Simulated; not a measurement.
# Na2WO4 (Fd-3m): H_i (bond centre, by O), q = 0

How does the lattice of Na2WO4 (Fd-3m) respond to H_i (bond centre, by O) at charge 0, and which states lie at the filling edge? The model is a cell of 56 host atoms with 1 H put in.

Main program and level: unnamed code; plane-wave PAW DFT, PBEsol; relaxation and single points of a defect supercell.

### Step 1. Starting point

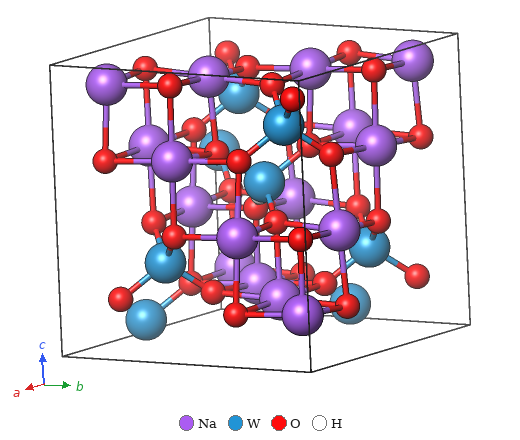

Start, viewed slightly off an axis; sodium purple, tungsten blue, oxygen red, hydrogen white.

The cell holds 57 atoms: 16 Na, 8 W, 32 O and 1 H. Its edges and angles: a = 9.109 Å, b = 9.109 Å, c = 9.109 Å, α = 90.0°, β = 90.0°, γ = 90.0°. It derives from Na2WO4 (space group Fd-3m). Nearest the centre at fractional (0.443, 0.443, 0.443): H57 at 0.00 Å, O53 at 0.89 Å, W24 at 0.90 Å, O52 at 2.25 Å, O47 at 2.25 Å, O42 at 2.25 Å, Na9 at 3.03 Å, Na1 at 3.03 Å.

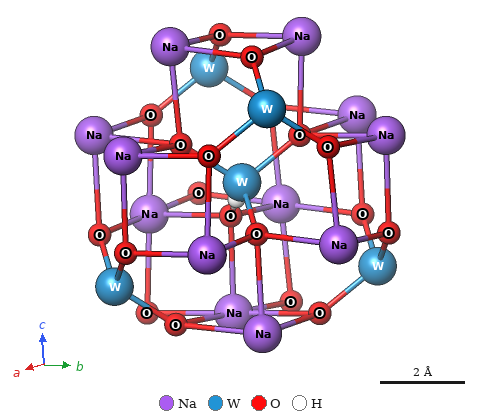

The atoms within 5 Å of the centre.

The host's dielectric constants go in as inputs: 2.87 for the electrons alone, 6.09 with the ions, from a response run on this crystal (DFPT, PBEsol) at that run's own cell.

The cell's shortest repeat is 9.1 Å.

Spin is on, and the cell's moment is fixed at 1 μB.

### Step 2. Geometry, PBEsol

Random displacements of about 0.05 Å break the site symmetry at the start, so that the relaxation can reach a distorted minimum if there is one. Forces are taken at one point at (¼, ¼, ¼). The electron count is odd, so at least one spin is unpaired; this run locks the moment at 1 μB.

Input file q0_M1.relax/input.yaml:

```yaml
crystal:
  lattice:
    - [9.1091061, 0.0, 0.0]
    - [0.0, 9.1091061, 0.0]
    - [0.0, 0.0, 9.1091061]
  atoms:
    - { symbol: Na, position: [0.125, 0.375, 0.375] }
    - { symbol: Na, position: [0.125, 0.875, 0.875] }
    - { symbol: Na, position: [0.625, 0.375, 0.875] }
    - { symbol: Na, position: [0.625, 0.875, 0.375] }
    - { symbol: Na, position: [0.375, 0.125, 0.375] }
    - { symbol: Na, position: [0.375, 0.625, 0.875] }
    - { symbol: Na, position: [0.875, 0.125, 0.875] }
    - { symbol: Na, position: [0.875, 0.625, 0.375] }
    - { symbol: Na, position: [0.375, 0.375, 0.125] }
    - { symbol: Na, position: [0.375, 0.875, 0.625] }
    - { symbol: Na, position: [0.875, 0.375, 0.625] }
    - { symbol: Na, position: [0.875, 0.875, 0.125] }
    - { symbol: Na, position: [0.125, 0.125, 0.125] }
    - { symbol: Na, position: [0.125, 0.625, 0.625] }
    - { symbol: Na, position: [0.625, 0.125, 0.625] }
    - { symbol: Na, position: [0.625, 0.625, 0.125] }
    - { symbol: W, position: [0.25, 0.25, 0.75] }
    - { symbol: W, position: [0.25, 0.75, 0.25] }
    - { symbol: W, position: [0.75, 0.25, 0.25] }
    - { symbol: W, position: [0.75, 0.75, 0.75] }
    - { symbol: W, position: [0.0, 0.0, 0.5] }
    - { symbol: W, position: [0.0, 0.5, 0.0] }
    - { symbol: W, position: [0.5, 0.0, 0.0] }
    - { symbol: W, position: [0.5, 0.5, 0.5] }
    - { symbol: O, position: [0.36328797, 0.13671203, 0.63671203] }
    - { symbol: O, position: [0.36328797, 0.63671203, 0.13671203] }
    - { symbol: O, position: [0.86328797, 0.13671203, 0.13671203] }
    - { symbol: O, position: [0.86328797, 0.63671203, 0.63671203] }
    - { symbol: O, position: [0.13671203, 0.36328797, 0.63671203] }
    - { symbol: O, position: [0.13671203, 0.86328797, 0.13671203] }
    - { symbol: O, position: [0.63671203, 0.36328797, 0.13671203] }
    - { symbol: O, position: [0.63671203, 0.86328797, 0.63671203] }
    - { symbol: O, position: [0.13671203, 0.13671203, 0.86328797] }
    - { symbol: O, position: [0.13671203, 0.63671203, 0.36328797] }
    - { symbol: O, position: [0.63671203, 0.13671203, 0.36328797] }
    - { symbol: O, position: [0.63671203, 0.63671203, 0.86328797] }
    - { symbol: O, position: [0.36328797, 0.36328797, 0.86328797] }
    - { symbol: O, position: [0.36328797, 0.86328797, 0.36328797] }
    - { symbol: O, position: [0.86328797, 0.36328797, 0.36328797] }
    - { symbol: O, position: [0.86328797, 0.86328797, 0.86328797] }
    - { symbol: O, position: [0.38671203, 0.11328797, 0.11328797] }
    - { symbol: O, position: [0.38671203, 0.61328797, 0.61328797] }
    - { symbol: O, position: [0.88671203, 0.11328797, 0.61328797] }
    - { symbol: O, position: [0.88671203, 0.61328797, 0.11328797] }
    - { symbol: O, position: [0.11328797, 0.38671203, 0.11328797] }
    - { symbol: O, position: [0.11328797, 0.88671203, 0.61328797] }
    - { symbol: O, position: [0.61328797, 0.38671203, 0.61328797] }
    - { symbol: O, position: [0.61328797, 0.88671203, 0.11328797] }
    - { symbol: O, position: [0.11328797, 0.11328797, 0.38671203] }
    - { symbol: O, position: [0.11328797, 0.61328797, 0.88671203] }
    - { symbol: O, position: [0.61328797, 0.11328797, 0.88671203] }
    - { symbol: O, position: [0.61328797, 0.61328797, 0.38671203] }
    - { symbol: O, position: [0.38671203, 0.38671203, 0.38671203] }
    - { symbol: O, position: [0.38671203, 0.88671203, 0.88671203] }
    - { symbol: O, position: [0.88671203, 0.38671203, 0.88671203] }
    - { symbol: O, position: [0.88671203, 0.88671203, 0.38671203] }
    - { symbol: H, position: [0.442943, 0.442943, 0.442943] }
  host:
    repeats: [1, 1, 1]
    atoms:
      - { symbol: Na, position: [0.125, 0.375, 0.375] }
      - { symbol: Na, position: [0.125, 0.875, 0.875] }
      # ... 54 more atoms of the perfect host
basis:
  ecutwfc: 420
  xc_grid: 2
hamiltonian:
  xc: pbesol
kpoints:
  mp_grid: { grid: [1, 1, 1], shift: [0.25, 0.25, 0.25] }
magnetization:
  spin_polarized: true
  initial_magnetization: 1
  spin_locking: { lock_magnetization: hard }
scf:
  occupations: { method: fixed }
  max_iter: 100
output:
  forces: true
  charged_corrections:
    epsilon: 2.87
    static_epsilon: 6.09
    defect_position: [0.442943, 0.442943, 0.442943]
relax:
  f_tol: 0.02
  max_steps: 80
  random_displacement: { amplitude: 0.05, seed: 2722 }
checkpoint:
  write: "../q0_M1.relax.run"
  compress: false
  write_wavefunctions: true
  write_every: 100000
```

On the command line:

```bash
dft run input.yaml --threads 4 --pin off --max-ram 7536MiB --backend cpu --events-out ev --progress --plain --runs-dir out
```

Numbers of over 12 decimals in the logs are rounded to 6 here.

The program printed:

```text
[... repeated set-up lines and file paths are left out, and long positions are rounded to six places ...]
Engine: dft, aarch64-unknown-linux-gnu
Pseudopotentials: kind: paw
Pseudopotential: Na, paw, valence charge 9, recommended cutoff 420 eV (normal), Na.paw
Pseudopotential: W, paw, valence charge 14, recommended cutoff 420 eV (normal), W.paw
Pseudopotential: O, paw, valence charge 6, recommended cutoff 420 eV (normal), O.paw
Pseudopotential: H, paw, valence charge 1, recommended cutoff 420 eV (normal), H.paw
Functional definition: PBEsol
  exchange = pbesol_x
  correlation = pbesol_c
Crystal: 57 atoms, lattice volume = 755.835 Å³
Basis set: ecut = 420 eV, 14771 PW (Γ), exchange–correlation on 128×128×128 points (8 copies of the dense FFT grid, shifted against one another)
Bands: 282, of which v1, the nominal top of the filled ones, is band 225 counted from 1 (224 counted from 0)
Symmetry: 1 space group operations
k-points: 1
Non-local potential: Na, projectors of the file, l = 0: 3, l = 1: 2, l = 2: 1
Non-local potential: W, projectors of the file, l = 0: 3, l = 1: 2, l = 2: 2, l = 3: 1
Non-local potential: O, projectors of the file, l = 0: 2, l = 1: 2, l = 2: 1
Non-local potential: H, projectors of the file, l = 0: 2, l = 1: 1
PAW form: soft (Blöchl's): semilocal exchange-correlation on the pseudo side does not see the compensation charge
PAW frozen core: Na, regenerated for the run's functional, and the local potential with it (the file was generated under x = pbe(κ = 0.804, μ = 0.219515), c = pbe(β = 0.066725))
PAW frozen core: W, regenerated for the run's functional, and the local potential with it (the file was generated under x = pbe(κ = 0.804, μ = 0.219515), c = pbe(β = 0.066725))
PAW frozen core: O, regenerated for the run's functional, and the local potential with it (the file was generated under x = pbe(κ = 0.804, μ = 0.219515), c = pbe(β = 0.066725))
PAW one-centre angular grid: Na, 110 points (default); XC on 64 Gauss nodes
PAW one-centre angular grid: W, 590 points (default); XC on 64 Gauss nodes
PAW one-centre angular grid: O, 110 points (default); XC on 64 Gauss nodes
PAW one-centre angular grid: H, 110 points (default); XC on 64 Gauss nodes
Initial density: superposition of atomic densities (chi_scale 0.1, normalization cell, long waves kept (reshape's long-wave potential 0.19 eV rms))
Starting moments: Σ|m| = 1 μB on 57 of 57 sites
Initial wavefunctions: pseudopotential atomic-orbital guess
Functional: x = pbesol(κ = 0.804, μ = 0.123457), c = pbesol(β = 0.046)
SCF iter   1: F=—  HF=-123695.520613 eV  |F-HF|=—  |Δ(HF+E_count)|=         —  Δρ=5.72e-2 (↑5.55e-2 ↓5.72e-2)  dr2=1.72e2  dr2_m=4.98e-2  M=1.000 μB ∫|m|=1.004 μB  β_m=0.30  ethr=3.10e-3  ⟨swp⟩=5.0  Hψ=1854  notcnv=0  defer=104
preconditioner: auto → Resta (q_TF=auto, 2.501 Å⁻¹)  ε∞=3.7  [insulator: Δε(μ)=0.366 eV  Ē_g=13.054 eV  n_scr=202 (ndim 8)  ℏωp=21.6 eV  f_vac=0.000  ε∞_Penn≈3.7]
spin=Collinear: Resta preconditioning applied to the charge; magnetization (m = ρ↑ − ρ↓) channel mixes plain (no charge-response kernel on spin).
SCF iter   2: F=—  HF=-123660.945292 eV  |F-HF|=—  |Δ(HF+E_count)|=    3.46e1  Δρ=3.22e-2 (↑3.22e-2 ↓3.22e-2)  dr2=4.82e1  dr2_m=1.72e-1  M=1.000 μB ∫|m|=1.036 μB  β_m=0.43  ethr=3.10e-3  ⟨swp⟩=3.0  Hψ=971  notcnv=0  defer=107
SCF iter   3: F=—  HF=-123646.868950 eV  |F-HF|=—  |Δ(HF+E_count)|=    1.41e1  Δρ=1.27e-2 (↑1.27e-2 ↓1.24e-2)  dr2=6.59e0  dr2_m=4.68e-2  M=1.000 μB ∫|m|=1.038 μB  β_m=0.55  ethr=3.10e-3  ⟨swp⟩=3.0  Hψ=1009  notcnv=0  defer=106
SCF iter   4: F=—  HF=-123644.718923 eV  |F-HF|=—  |Δ(HF+E_count)|=    2.15e0  Δρ=6.88e-3 (↑6.88e-3 ↓5.89e-3)  dr2=1.45e0  dr2_m=2.43e-2  M=1.000 μB ∫|m|=1.043 μB  β_m=0.62  ethr=1.47e-3  ⟨swp⟩=3.0  Hψ=674  notcnv=0  defer=109
SCF iter   5: F=—  HF=-123644.442360 eV  |F-HF|=—  |Δ(HF+E_count)|=   2.77e-1  Δρ=4.93e-3 (↑4.93e-3 ↓4.24e-3)  dr2=6.15e-1  dr2_m=1.40e-2  M=1.000 μB ∫|m|=1.048 μB  β_m=0.57  ethr=3.23e-4  ⟨swp⟩=3.0  Hψ=1015  notcnv=0  defer=109
SCF iter   6: F=—  HF=-123644.347427 eV  |F-HF|=—  |Δ(HF+E_count)|=   9.49e-2  Δρ=1.19e-3 (↑1.19e-3 ↓1.06e-3)  dr2=2.30e-2  dr2_m=7.60e-4  M=1.000 μB ∫|m|=1.055 μB  β_m=0.66  ethr=1.37e-4  ⟨swp⟩=3.5  Hψ=710  notcnv=0  defer=111
SCF iter   7: F=—  HF=-123644.359971 eV  |F-HF|=—  |Δ(HF+E_count)|=   1.25e-2  Δρ=1.29e-3 (↑1.29e-3 ↓5.82e-4)  dr2=1.91e-2  dr2_m=2.03e-3  M=1.000 μB ∫|m|=1.055 μB  β_m=0.59  ethr=5.13e-6  ⟨swp⟩=3.0  Hψ=989  notcnv=0  defer=111
SCF iter   8: F=—  HF=-123644.360454 eV  |F-HF|=—  |Δ(HF+E_count)|=   4.83e-4  Δρ=3.07e-4 (↑3.07e-4 ↓2.78e-4)  dr2=2.11e-3  dr2_m=5.58e-5  M=1.000 μB ∫|m|=1.055 μB  β_m=0.54  ethr=4.25e-6  ⟨swp⟩=3.5  Hψ=776  notcnv=0  defer=111
SCF iter   9: F=—  HF=-123644.362465 eV  |F-HF|=—  |Δ(HF+E_count)|=   2.01e-3  Δρ=1.17e-4 (↑1.17e-4 ↓8.22e-5)  dr2=1.70e-4  dr2_m=1.84e-5  M=1.000 μB ∫|m|=1.055 μB  β_m=0.70  ethr=4.69e-7  ⟨swp⟩=2.0  Hψ=762  notcnv=0  defer=111
SCF iter  10: F=—  HF=-123644.362600 eV  |F-HF|=—  |Δ(HF+E_count)|=   1.35e-4  Δρ=7.73e-5 (↑7.73e-5 ↓6.51e-5)  dr2=1.41e-4  dr2_m=2.69e-6  M=1.000 μB ∫|m|=1.055 μB  β_m=0.61  ethr=3.79e-8  ⟨swp⟩=2.5  Hψ=914  notcnv=0  defer=111
SCF iter  11: F=—  HF=-123644.362594 eV  |F-HF|=—  |Δ(HF+E_count)|=   6.10e-6  Δρ=2.23e-5 (↑2.23e-5 ↓1.95e-5)  dr2=1.33e-5  dr2_m=4.04e-7  M=1.000 μB ∫|m|=1.055 μB  β_m=0.59  ethr=3.14e-8  ⟨swp⟩=2.0  Hψ=701  notcnv=0  defer=111
SCF iter  12: F=-123644.362594 eV  HF=-123644.362595 eV  |F-HF|=5.04e-7  |Δ(HF+E_count)|=   8.84e-7  Δρ=1.04e-5 (↑1.04e-5 ↓9.36e-6)  dr2=2.60e-6  dr2_m=6.77e-8  M=1.000 μB ∫|m|=1.055 μB  ethr=2.23e-9  ⟨swp⟩=3.0  Hψ=1398  notcnv=0
SCF 1 converged in 12 iterations: F = -123644.362594 eV  dr2 = 2.60e-6
  greatest PAW one-centre occupation: 1.000 electrons in one spin orbital (limit 2), on the W atom at site 20 (counted from 0), in its partial waves of l = 0
relax step   1: F+E_penalty+E_count = -123644.36259424 eV  Δ(F+E_penalty+E_count) = +0.000e0 eV  max|allowed force component| = 5.190e1 eV/Å  Δτ_max = 0.0000 Å  (12 SCF iters, dr2 threshold 1.00e-5 eV, accepted)
[... the SCF cycles and remarks between the steps are left out from here to the last step ...]
relax step   2: F+E_penalty+E_count = -123660.20180501 eV  Δ(F+E_penalty+E_count) = -1.584e1 eV  max|allowed force component| = 1.155e1 eV/Å  Δτ_max = 0.1912 Å  (9 SCF iters, dr2 threshold 1.00e-4 eV, accepted)
relax step   3: F+E_penalty+E_count = -123663.61536836 eV  Δ(F+E_penalty+E_count) = -3.414e0 eV  max|allowed force component| = 5.006e0 eV/Å  Δτ_max = 0.1934 Å  (7 SCF iters, dr2 threshold 1.00e-4 eV, accepted)
[...]
relax step   8: F+E_penalty+E_count = -123665.63735244 eV  Δ(F+E_penalty+E_count) = -1.490e-1 eV  max|allowed force component| = 2.431e0 eV/Å  Δτ_max = 0.2000 Å  (7 SCF iters, dr2 threshold 1.00e-4 eV, accepted)
relax step   9: F+E_penalty+E_count = -123665.94829670 eV  Δ(F+E_penalty+E_count) = -3.109e-1 eV  max|allowed force component| = 2.437e0 eV/Å  Δτ_max = 0.1971 Å  (7 SCF iters, dr2 threshold 1.00e-4 eV, accepted)
relax step  10: F+E_penalty+E_count = -123666.32967458 eV  Δ(F+E_penalty+E_count) = -3.814e-1 eV  max|allowed force component| = 2.523e0 eV/Å  Δτ_max = 0.1974 Å  (8 SCF iters, dr2 threshold 1.00e-4 eV, accepted)
relax step  11: F+E_penalty+E_count = -123666.59653516 eV  Δ(F+E_penalty+E_count) = -2.669e-1 eV  max|allowed force component| = 2.159e0 eV/Å  Δτ_max = 0.1929 Å  (8 SCF iters, dr2 threshold 1.00e-4 eV, accepted)
relax step  12: F+E_penalty+E_count = -123666.84749803 eV  Δ(F+E_penalty+E_count) = -2.510e-1 eV  max|allowed force component| = 1.121e0 eV/Å  Δτ_max = 0.1385 Å  (7 SCF iters, dr2 threshold 1.00e-4 eV, accepted)
relax step  13: F+E_penalty+E_count = -123666.91153131 eV  Δ(F+E_penalty+E_count) = -6.403e-2 eV  max|allowed force component| = 4.124e-1 eV/Å  Δτ_max = 0.2000 Å  (6 SCF iters, dr2 threshold 1.00e-4 eV, accepted)
relax step  14: F+E_penalty+E_count = -123666.96027914 eV  Δ(F+E_penalty+E_count) = -4.875e-2 eV  max|allowed force component| = 1.359e-1 eV/Å  Δτ_max = 0.1013 Å  (6 SCF iters, dr2 threshold 2.30e-5 eV, accepted)
relax step  15: F+E_penalty+E_count = -123666.96376806 eV  Δ(F+E_penalty+E_count) = -3.489e-3 eV  max|allowed force component| = 1.327e-1 eV/Å  Δτ_max = 0.0253 Å  (7 SCF iters, dr2 threshold 2.00e-6 eV, accepted)
relax step  16: F+E_penalty+E_count = -123666.96528375 eV  Δ(F+E_penalty+E_count) = -1.516e-3 eV  max|allowed force component| = 3.213e-2 eV/Å  Δτ_max = 0.0084 Å  (6 SCF iters, dr2 threshold 1.91e-6 eV, accepted)
SCF iter   1: F=—  HF=-123666.963762 eV  |F-HF|=—  |Δ(HF+E_count)|=         —  Δρ=1.61e-4 (↑1.61e-4 ↓1.51e-4)  dr2=2.90e-4  dr2_m=1.93e-5  M=1.000 μB ∫|m|=1.099 μB  β_m=0.30  ethr=1.03e-6  ⟨swp⟩=4.5  Hψ=1020  notcnv=0  defer=111
SCF iter   2: F=—  HF=-123666.963724 eV  |F-HF|=—  |Δ(HF+E_count)|=   3.80e-5  Δρ=1.14e-4 (↑1.14e-4 ↓1.07e-4)  dr2=1.41e-4  dr2_m=1.02e-5  M=1.000 μB ∫|m|=1.099 μB  β_m=0.61  ethr=6.45e-8  ⟨swp⟩=2.0  Hψ=719  notcnv=0  defer=97
SCF iter   3: F=—  HF=-123666.963694 eV  |F-HF|=—  |Δ(HF+E_count)|=   3.03e-5  Δρ=4.42e-5 (↑4.42e-5 ↓4.40e-5)  dr2=5.07e-5  dr2_m=4.71e-7  M=1.000 μB ∫|m|=1.099 μB  β_m=0.52  ethr=3.13e-8  ⟨swp⟩=2.0  Hψ=826  notcnv=0  defer=97
SCF iter   4: F=—  HF=-123666.965503 eV  |F-HF|=—  |Δ(HF+E_count)|=   1.81e-3  Δρ=9.16e-6 (↑9.16e-6 ↓8.57e-6)  dr2=1.35e-6  dr2_m=2.69e-8  M=1.000 μB ∫|m|=1.099 μB  β_m=0.70  ethr=1.13e-8  ⟨swp⟩=2.0  Hψ=672  notcnv=0  defer=97
SCF iter   5: F=—  HF=-123666.965503 eV  |F-HF|=—  |Δ(HF+E_count)|=   1.95e-7  Δρ=4.01e-6 (↑4.01e-6 ↓3.67e-6)  dr2=3.78e-7  dr2_m=4.28e-9  M=1.000 μB ∫|m|=1.099 μB  β_m=0.77  ethr=3.00e-10  ⟨swp⟩=2.5  Hψ=774  notcnv=0  defer=97
SCF iter   6: F=—  HF=-123666.965503 eV  |F-HF|=—  |Δ(HF+E_count)|=   7.47e-8  Δρ=2.50e-6 (↑2.50e-6 ↓2.49e-6)  dr2=1.47e-7  dr2_m=2.20e-10  M=1.000 μB ∫|m|=1.099 μB  β_m=0.66  ethr=8.41e-11  ⟨swp⟩=3.0  Hψ=726  notcnv=0  defer=97
SCF iter   7: F=-123666.965503 eV  HF=-123666.965503 eV  |F-HF|=3.30e-9  |Δ(HF+E_count)|=   2.13e-8  Δρ=8.78e-7 (↑8.78e-7 ↓8.28e-7)  dr2=1.40e-8  dr2_m=1.51e-10  M=1.000 μB ∫|m|=1.099 μB  ethr=2.23e-11  ⟨swp⟩=4.0  Hψ=1420  notcnv=0
SCF 17 converged in 7 iterations: F = -123666.965503 eV  dr2 = 1.40e-8
relax step  17: F+E_penalty+E_count = -123666.96550314 eV  Δ(F+E_penalty+E_count) = -2.194e-4 eV  max|allowed force component| = 9.976e-3 eV/Å  Δτ_max = 0.0034 Å  (7 SCF iters, accepted)
NSCF: frozen V_eff on 1 k-points
the band table was solved once a step of the walk had ended and its energy, with any forces and stress, was formed, with the checks that follow a solve (2244 applications of the Hamiltonian). They found nothing against the state; [...]
SCF converged after 7 iterations
Stability checked in part: among states of this total moment the steps that led to this state did not find it unstable. No probe was made; neither looks for a lower state of another moment (fixed_total_moment; see scf.lower_state_search)
Magnetization: 1.0000 μB (225.0000 up, 224.0000 down)
Absolute magnetization: 1.1017 μB (∫|ρ↑−ρ↓|, with the PAW one-centre terms)
Spin contamination: 0.0026 ħ² per cell (⟨S²⟩ above its minimum at these occupations)
Per-site moments (μB) at R_I (Å): [(0.000236329, 0.965179), (2.138076489048621e-5, 0.979447), (3.739695238321753e-5, 0.948110), [... 54 left out ...]
Free energy (F): -123666.965503 eV
Harris-Foulkes:  -123666.965503 eV  (|F-HF|=3.30e-9)
Internal energy: -123666.965503 eV  (E = F + TS)
E sigma→0 (E₀):  -123666.965503 eV
Fermi energy:    8.236989 (↑ 8.236989, ↓ 4.606903) eV
--- Per-component energies (eV) ---
  E_band       = -5790.903218
  E_kinetic    = 11111.341693
  E_local      = -40114.831704  (includes V_loc(G=0)·N_el)
  E_nonlocal   = 3424.177623
  E_hartree    = 14121.134076
  E_xc         = -5060.015224
  E_vxc        = -5682.523889  (∫ρ·V_xc dr)
  E_paw        = -76412.333808  (= ΣΔE_a)
  E_vpaw       = -2771.413117  (= ΣTr[D̂ρ^β])
  E_aug_tail   = 0.077797  (compensation charges beyond the density's cutoff)
  E_ewald      = -30740.294608
  E_core_change = 3.778651  (= ΣΔE_core)
  E_smearing   = -0.000000  (= −TS)
  E_closure    = 0.000000  (closes the sum)
  Σ components = -123666.965503   (vs F -123666.965503, Δ=0.00e0)
--- Forces (eV/Å), atoms counted from 1 ---
  atom   1  Na    -0.00089883    -0.00078814     0.00023558
  atom   2  Na    -0.00021300    -0.00013152     0.00008750
  [... 2 atoms left out ...]
  atom   5  Na     0.00258190     0.00051510     0.00036514
  [... 3 atoms left out ...]
  atom   9  Na    -0.00221276    -0.00074459     0.00230284
  [... 14 atoms left out ...]
  atom  24  W      0.00318971    -0.00343116    -0.00941495
  [... 4 atoms left out ...]
  atom  29  O     -0.00119142     0.00200068    -0.00082931
  [... 12 atoms left out ...]
  atom  42  O      0.00074530    -0.00204864     0.00065093
  [... 4 atoms left out ...]
  atom  47  O     -0.00316870     0.00301596    -0.00052214
  [... 4 atoms left out ...]
  atom  52  O     -0.00072836    -0.00185215     0.00227157
  atom  53  O     -0.00112099     0.00098650     0.00312377
  [... 3 atoms left out ...]
  atom  57  H      0.00198039     0.00402597     0.00338159
  max |Σ_I F_I| component: 1.35e-4 eV/Å
--- Band table (eV) ---
  k-point 0 ↑: bands = ["-68.5777", "-68.4981", "-68.4944", "-68.4763", [... 274 left out ...] "14.5660", "14.7260", "14.7524", "14.7788"]
  k-point 0 ↓: bands = ["-68.5723", "-68.4980", "-68.4934", "-68.4762", [... 274 left out ...] "14.5895", "14.7374", "14.7793", "14.8229"]
--- Relaxed structure (17 steps of the walk, 17 accepted, 0 SCFs on fresh bases) ---
  F+E_penalty+E_count = -123666.96550314 eV   max|allowed force component| = 9.976e-3 eV/Å
  atoms:
    - { symbol: Na, position: [0.128133, 0.375002, 0.375679] }
    - { symbol: Na, position: [0.124031, 0.875696, 0.877178] }
    [... 2 atoms left out ...]
    - { symbol: Na, position: [0.377648, 0.122907, 0.374723] }
    [... 3 atoms left out ...]
    - { symbol: Na, position: [0.355037, 0.373127, 0.103133] }
    [... 14 atoms left out ...]
    - { symbol: W, position: [0.503853, 0.504690, 0.529009] }
    [... 4 atoms left out ...]
    - { symbol: O, position: [0.134604, 0.364677, 0.632256] }
    [... 12 atoms left out ...]
    - { symbol: O, position: [0.387655, 0.626606, 0.629529] }
    [... 4 atoms left out ...]
    - { symbol: O, position: [0.617729, 0.386160, 0.634863] }
    [... 4 atoms left out ...]
    - { symbol: O, position: [0.606027, 0.607616, 0.389073] }
    - { symbol: O, position: [0.422200, 0.387991, 0.364628] }
    [... 3 atoms left out ...]
    - { symbol: H, position: [0.499429, 0.396551, 0.286424] }
```

Wall time 4.4 min (4 threads of Arm Neoverse V2, shared host); peak memory 2.5 GiB; 17 min of CPU time.

[end of part 1 of 2]

[Logs are printed without paths, hosts, clocks, repeated set-up lines and the standing remarks that a program may print on its own settings, such as how far it seeks lower states.]

[Hosts, paths, dates, database ids (printed as entryN), source tags and the programs' standing remarks are cut or masked in the printed files.]

[A defect's name tells the site on which it was built; relaxed atoms can leave that site.]

[For some hosts the program warned that the k-mesh of the response run may be too coarse for force constants and the static dielectric constant; such warnings are not shown here.]
